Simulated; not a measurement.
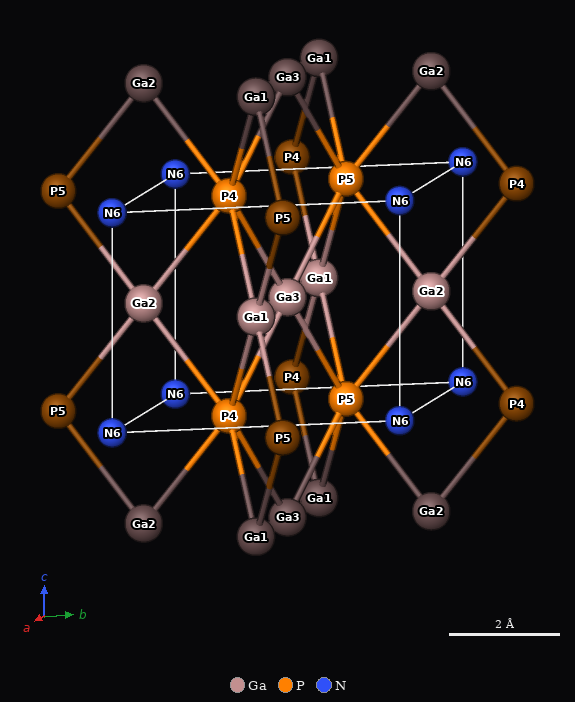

**Figure 1.** The input geometry of run 1 (ball-and-stick view of the cell of the calculation, seen slightly off an axis; neighbours outside the cell are drawn fainter; atoms are numbered from 1 in the order of the input). An atom can appear more than once, as a periodic image.

# What a change does: single-point calculation on Ga$_{3}$P$_{2}$N

System: Ga$_{3}$P$_{2}$N (P6/mmm, 6 atoms in the cell).
Method of run 1: DFT PBE, scalar-relativistic, plane waves, PAW, spin-polarised.

The structure was made by a generator, so it may or may not be a known phase. Text and figures count atoms from 1; the logs count them from 0 in places.

**Input file, run 1**
```yaml
crystal:
  lattice:
    - [5.5207575, 0.0, 0.0]
    - [-2.76037875, 4.78111624, 0.0]
    - [0.0, 0.0, 4.05420617]
  atoms:
    - { symbol: Ga, position: [0.0, 0.5, 0.5] }
    - { symbol: Ga, position: [0.5, 0.0, 0.5] }
    - { symbol: Ga, position: [0.5, 0.5, 0.5] }
    - { symbol: P, position: [0.66666667, 0.33333333, 0.0] }
    - { symbol: P, position: [0.33333333, 0.66666667, 0.0] }
    - { symbol: "N", position: [0.0, 0.0, 0.0], spin: 1.0 }
basis:
  ecutwfc: 420
kpoints:
  mp_grid: { grid: [6, 6, 4] }
hamiltonian:
  xc: pbe
scf:
  occupations: { method: gaussian, width: 0.1 }
  lower_state_search: "off"
output:
  forces: true
  stress: true
  eigenvalues: true
  populations: true
magnetization:
  spin_polarized: true
```

Command:
```bash
dft run input.yaml --threads 1 --pin off --max-ram 2560MiB --backend cpu --events-out ev --progress --plain --runs-dir out
```

Hardware: 1 thread of Intel Xeon @ 2.50GHz (Skylake/Cascade Lake), 189 GiB of memory available, shared host.

**Output, shortened to warnings, some set-up lines, iterations and results (run 1)**
```
Basis set: ecut = 420 eV, 2107 PW (Γ), exchange–correlation on 80×80×60 points (8 copies of the dense FFT grid, shifted against one another)
Symmetry: 24 space group operations
k-points: 21 of 144
[...]
SCF iter   1: F=—  HF=-13239.318831 eV  |F-HF|=—  |Δ(HF+E_count)|=         —  Δρ=5.06e-2 (↑4.58e-2 ↓5.06e-2)  dr2=2.13e1  dr2_m=1.11e-2  M=1.079 μB ∫|m|=1.356 μB  β_m=1.00  …
SCF iter   2: F=—  HF=-13237.723478 eV  |F-HF|=—  |Δ(HF+E_count)|=    1.60e0  Δρ=2.91e-2 (↑2.91e-2 ↓1.25e-2)  dr2=9.44e-1  dr2_m=2.48e-1  M=1.584 μB ∫|m|=1.758 μB  β_m=1.00  …
SCF iter   3: F=—  HF=-13237.784159 eV  |F-HF|=—  |Δ(HF+E_count)|=   6.07e-2  Δρ=1.70e-2 (↑1.62e-2 ↓1.70e-2)  dr2=6.49e-1  dr2_m=1.83e-1  M=1.919 μB ∫|m|=2.245 μB  β_m=1.00  …
SCF iter   4: F=—  HF=-13237.680000 eV  |F-HF|=—  |Δ(HF+E_count)|=   1.04e-1  Δρ=6.82e-3 (↑6.82e-3 ↓5.31e-3)  dr2=5.45e-2  dr2_m=1.61e-2  M=2.041 μB ∫|m|=2.365 μB  β_m=1.00  …
SCF iter   5: F=—  HF=-13237.727286 eV  |F-HF|=—  |Δ(HF+E_count)|=   4.73e-2  Δρ=3.09e-3 (↑2.86e-3 ↓3.09e-3)  dr2=5.87e-2  dr2_m=4.71e-3  M=2.095 μB ∫|m|=2.445 μB  β_m=0.30  …
SCF iter   6: F=—  HF=-13237.756811 eV  |F-HF|=—  |Δ(HF+E_count)|=   2.95e-2  Δρ=2.71e-3 (↑2.71e-3 ↓2.37e-3)  dr2=4.20e-2  dr2_m=3.41e-3  M=2.108 μB ∫|m|=2.454 μB  β_m=0.65  …
SCF iter   7: F=—  HF=-13237.783898 eV  |F-HF|=—  |Δ(HF+E_count)|=   2.71e-2  Δρ=1.16e-3 (↑8.35e-4 ↓1.16e-3)  dr2=1.66e-2  dr2_m=7.83e-5  M=2.140 μB ∫|m|=2.497 μB  β_m=0.69  …
SCF iter   8: F=—  HF=-13237.782080 eV  |F-HF|=—  |Δ(HF+E_count)|=   1.82e-3  Δρ=5.52e-4 (↑5.52e-4 ↓5.30e-4)  dr2=3.97e-3  dr2_m=1.78e-5  M=2.139 μB ∫|m|=2.488 μB  β_m=0.85  …
SCF iter   9: F=—  HF=-13237.782252 eV  |F-HF|=—  |Δ(HF+E_count)|=   1.72e-4  Δρ=4.23e-4 (↑1.79e-4 ↓4.23e-4)  dr2=2.93e-4  dr2_m=6.41e-5  M=2.133 μB ∫|m|=2.475 μB  β_m=0.92  …
SCF iter  10: F=—  HF=-13237.782440 eV  |F-HF|=—  |Δ(HF+E_count)|=   1.88e-4  Δρ=1.79e-4 (↑1.79e-4 ↓1.68e-4)  dr2=8.39e-5  dr2_m=3.32e-6  M=2.133 μB ∫|m|=2.473 μB  β_m=0.74  …
SCF iter  11: F=—  HF=-13237.782384 eV  |F-HF|=—  |Δ(HF+E_count)|=   5.61e-5  Δρ=5.69e-5 (↑5.69e-5 ↓4.85e-5)  dr2=1.57e-5  dr2_m=7.22e-7  M=2.132 μB ∫|m|=2.472 μB  β_m=0.87  …
SCF iter  12: F=—  HF=-13237.782392 eV  |F-HF|=—  |Δ(HF+E_count)|=   8.52e-6  Δρ=1.97e-5 (↑1.73e-5 ↓1.97e-5)  dr2=2.10e-6  dr2_m=1.02e-7  M=2.133 μB ∫|m|=2.471 μB  β_m=0.94  …
SCF iter  13: F=-13237.782394 eV  HF=-13237.782394 eV  |F-HF|=2.56e-8  |Δ(HF+E_count)|=   1.83e-6  Δρ=3.82e-6 (↑3.82e-6 ↓3.82e-6)  dr2=7.14e-8  dr2_m=4.59e-9  M=2.133 μB …
SCF 1 converged in 13 iterations: F = -13237.782394 eV  dr2 = 7.14e-8
SCF converged after 13 iterations
Magnetization: 2.1325 μB (28.0663 up, 25.9337 down)
Absolute magnetization: 2.4706 μB (∫|ρ↑−ρ↓|, with the PAW one-centre terms)
Spin contamination: 0.3463 ħ² per cell (⟨S²⟩ above its minimum at these occupations)
Per-site moments (μB) at R_I (Å): [(0.00018809933033467216, 1.0636617741915886), (0.0001880993303343161, 1.0636617741915886), (0.00018809933033433804, 1.0636617741915884), (-0.019871074409799922, 1.0636617741915884), (-0.019871074409800057, 1.0636617741915886), (2.2013117784990888, …
Free energy (F): -13237.782394 eV
Harris-Foulkes:  -13237.782394 eV  (|F-HF|=2.56e-8)
Internal energy: -13237.767037 eV  (E = F + TS)
E sigma→0 (E₀):  -13237.774715 eV
Entropy (-TS):   -0.015357 eV (-2.560 meV/atom)
Fermi energy:    7.764703 eV
--- Per-component energies (eV) ---
  E_band       = -157.882779
  E_kinetic    = 604.467252
  E_local      = -6638.451085  (includes V_loc(G=0)·N_el)
  E_nonlocal   = 1385.487511
  E_hartree    = 3056.290662
  E_xc         = -387.211382
  E_vxc        = -367.156863  (∫ρ·V_xc dr)
  E_paw        = -7224.292171  (= ΣΔE_a)
  E_vpaw       = -1254.811885  (= ΣTr[D̂ρ^β])
  E_aug_tail   = -0.000196  (compensation charges beyond the density's cutoff)
  E_ewald      = -4034.057629
  E_smearing   = -0.015357  (= −TS)
  E_closure    = -0.000000  (closes the sum)
  Σ components = -13237.782394   (vs F -13237.782394, Δ=0.00e0)
--- Forces (eV/Å), atoms counted from 1 ---
  atom   1  Ga     0.00000000     0.00000000     0.00000000
  atom   2  Ga    -0.00000000     0.00000000     0.00000000
  atom   3  Ga    -0.00000000    -0.00000000     0.00000000
  atom   4  P      0.00000000     0.00000000     0.00000000
  atom   5  P      0.00000000    -0.00000000    -0.00000000
  atom   6  N     -0.00000000     0.00000000     0.00000000
  max |Σ_I F_I| component: 1.85e-17 eV/Å
--- Stress (GPa, compression-positive) ---
        7.536742      -0.000000       0.000000
       -0.000000       7.536742      -0.000000
        0.000000      -0.000000      -5.106864
  P = ⅓ Tr σ = 3.3222 GPa (33.222 kbar)
--- Löwdin populations: 6 sites ---
  site symbol       q [e]    m [muB]
     0     Ga     12.9658    -0.0304
     1     Ga     12.9658    -0.0304
     2     Ga     12.9658    -0.0304
     3      P      4.7850    -0.0620
     4      P      4.7850    -0.0620
     5      N      5.2660     2.3548
  spilling = 0.004939 (of n_electrons = 54.000000)
```

The input of run 2 differs as follows (lines with − go, lines with + come):
```diff
-    - { symbol: "N", position: [0.0, 0.0, 0.0], spin: 1.0 }
+    - { symbol: "N", position: [0.0, 0.0, 0.0] }
-  populations: true
-magnetization:
-  spin_polarized: true
```

Predict how the results change.

With the same functional and potentials, run 2 lies 112.0 meV per atom higher. The pressure goes from 3.32 to 0.46 GPa. The SCF takes 9 iterations against 13. On the same kind of shared host run 2 took about 0.43 times as long.

**Output, shortened to warnings, some set-up lines, iterations and results (run 2)**
```
Basis set: ecut = 420 eV, 2107 PW (Γ), exchange–correlation on 80×80×60 points (8 copies of the dense FFT grid, shifted against one another)
Symmetry: 24 space group operations
k-points: 21 of 144
Initial density: superposition of atomic densities (neutral atoms: chi_scale 0, normalization atom), corrected by the library's trained network
[...]
SCF iter   1: F=—  HF=-13237.121260 eV  |F-HF|=—  |Δ(HF+E_count)|=         —  Δρ=8.19e-3  dr2=1.03e-1  ethr=1.77e-3  ⟨swp⟩=7.5  Hψ=2918  notcnv=0
SCF iter   2: F=—  HF=-13237.112565 eV  |F-HF|=—  |Δ(HF+E_count)|=   8.70e-3  Δρ=3.73e-3  dr2=2.51e-2  ethr=1.91e-4  ⟨swp⟩=1.4  Hψ=872  notcnv=0
SCF iter   3: F=—  HF=-13237.111174 eV  |F-HF|=—  |Δ(HF+E_count)|=   1.39e-3  Δρ=1.06e-3  dr2=1.27e-3  ethr=4.64e-5  ⟨swp⟩=2.7  Hψ=1253  notcnv=0
SCF iter   4: F=—  HF=-13237.110495 eV  |F-HF|=—  |Δ(HF+E_count)|=   6.78e-4  Δρ=6.63e-4  dr2=7.22e-4  ethr=2.34e-6  ⟨swp⟩=2.0  Hψ=1097  notcnv=0
SCF iter   5: F=—  HF=-13237.110485 eV  |F-HF|=—  |Δ(HF+E_count)|=   1.02e-5  Δρ=3.00e-4  dr2=1.65e-4  ethr=1.34e-6  ⟨swp⟩=2.0  Hψ=778  notcnv=0  defer=1
SCF iter   6: F=—  HF=-13237.110481 eV  |F-HF|=—  |Δ(HF+E_count)|=   4.37e-6  Δρ=1.22e-4  dr2=3.08e-5  ethr=3.06e-7  ⟨swp⟩=1.6  Hψ=688  notcnv=0  defer=1
SCF iter   7: F=—  HF=-13237.110490 eV  |F-HF|=—  |Δ(HF+E_count)|=   9.32e-6  Δρ=7.05e-5  dr2=6.52e-6  ethr=5.71e-8  ⟨swp⟩=2.0  Hψ=1224  notcnv=0  defer=1
SCF iter   8: F=—  HF=-13237.110490 eV  |F-HF|=—  |Δ(HF+E_count)|=   1.49e-7  Δρ=2.81e-5  dr2=1.08e-6  ethr=1.21e-8  ⟨swp⟩=2.4  Hψ=1253  notcnv=0  defer=1
SCF iter   9: F=-13237.110490 eV  HF=-13237.110490 eV  |F-HF|=6.44e-8  |Δ(HF+E_count)|=   7.75e-9  Δρ=6.70e-6  dr2=7.18e-8  ethr=1.85e-10  ⟨swp⟩=7.2  Hψ=3707  notcnv=0
SCF 1 converged in 9 iterations: F = -13237.110490 eV  dr2 = 7.18e-8
SCF converged after 9 iterations
Free energy (F): -13237.110490 eV
Harris-Foulkes:  -13237.110490 eV  (|F-HF|=6.44e-8)
Internal energy: -13237.077991 eV  (E = F + TS)
E sigma→0 (E₀):  -13237.094240 eV
Entropy (-TS):   -0.032499 eV (-5.417 meV/atom)
Fermi energy:    7.517986 eV
--- Per-component energies (eV) ---
  E_band       = -162.978157
  E_kinetic    = 600.391204
  E_local      = -6628.319723  (includes V_loc(G=0)·N_el)
  E_nonlocal   = 1384.036436
  E_hartree    = 3049.229448
  E_xc         = -385.540449
  E_vxc        = -364.932096  (∫ρ·V_xc dr)
  E_paw        = -7222.817079  (= ΣΔE_a)
  E_vpaw       = -1252.605568  (= ΣTr[D̂ρ^β])
  E_aug_tail   = -0.000198  (compensation charges beyond the density's cutoff)
  E_ewald      = -4034.057629
  E_smearing   = -0.032499  (= −TS)
  E_closure    = -0.000000  (closes the sum)
  Σ components = -13237.110490   (vs F -13237.110490, Δ=0.00e0)
--- Forces (eV/Å), atoms counted from 1 ---
  atom   1  Ga     0.00000000     0.00000000     0.00000000
  atom   2  Ga    -0.00000000    -0.00000000     0.00000000
  atom   3  Ga    -0.00000000    -0.00000000     0.00000000
  atom   4  P     -0.00000000     0.00000000     0.00000000
  atom   5  P     -0.00000000    -0.00000000    -0.00000000
  atom   6  N     -0.00000000     0.00000000     0.00000000
  max |Σ_I F_I| component: 5.55e-17 eV/Å
--- Stress (GPa, compression-positive) ---
        2.998303      -0.000000       0.000000
       -0.000000       2.998303      -0.000000
        0.000000      -0.000000      -4.604106
  P = ⅓ Tr σ = 0.4642 GPa (4.642 kbar)
```

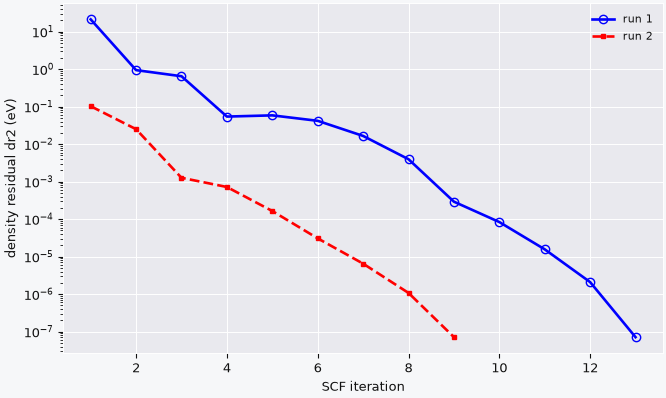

**Figure 2.** Convergence of the two runs: density residual dr2 against the SCF iteration. Run 1 takes 13 iterations in all, and run 2 takes 9.

**The two runs side by side**

| quantity | run 1 | run 2 |
| --- | --- | --- |
| outcome | converged | converged |
| free energy per atom (eV) | −2206.2971 | −2206.1851 |
| energy per atom, smearing taken to zero (eV) | −2206.2958 | −2206.1824 |
| gap on the mesh (eV) | 0.00 | 0.00 |
| net moment of the cell (μB) | 2.13 | – |
| absolute moment of the cell (μB) | 2.47 | – |
| pressure (GPa) | 3.32 | 0.46 |
| largest force (eV/Å) | 0.000 | 0.000 |
| SCF iterations | 13 | 9 |
| irreducible k-points | 21 | 21 |
| plane waves at Γ | 2107 | 2107 |
| wall time (shared host) | 25 s | 11 s |
